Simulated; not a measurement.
# How the atoms of H₂ vibrate

H₂ in the tetragonal space group I4/mmm. The arrows show how the atoms move in two of the vibrations at the zone centre; half a period later all arrows turn round. Modes computed with PBEsol by linear response (a plane-wave cutoff of 420 eV and 12 × 12 × 12 k-points), at the computed lattice constants.

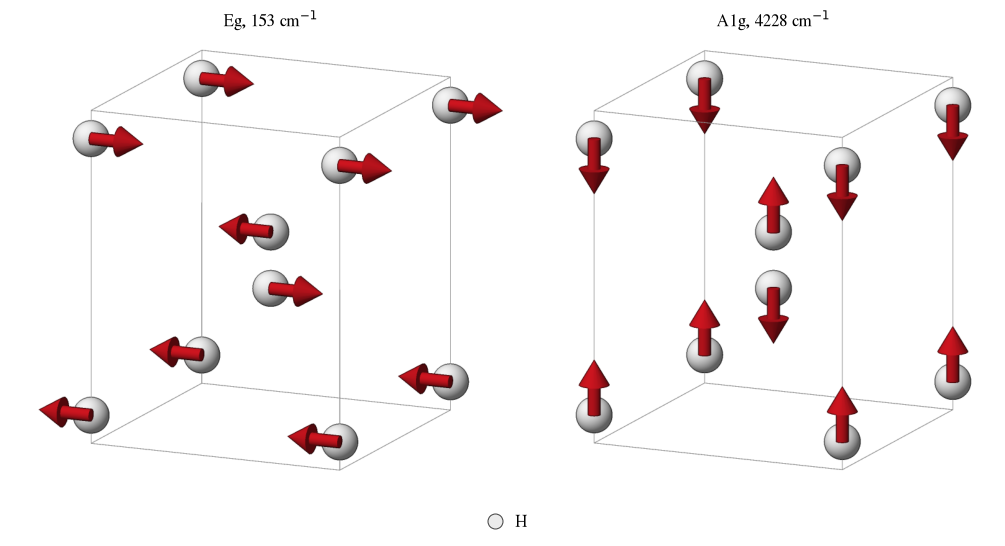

- The Eg mode at 153 cm⁻¹ is twofold, so the motion can also point elsewhere.
- The A1g mode at 4228 cm⁻¹.

Away from the zone centre this structure has imaginary frequencies with PBEsol, so it isn't stable at this level.

Whether H₂ takes this structure at room conditions isn't tested here.

Measured cost: 4.1 s on 4 threads of Intel Xeon 6975P-C (Granite Rapids), shared host (DFPT phonons, PBEsol, H, 2 atoms, k-mesh 12×12×12, cutoff 420 eV).
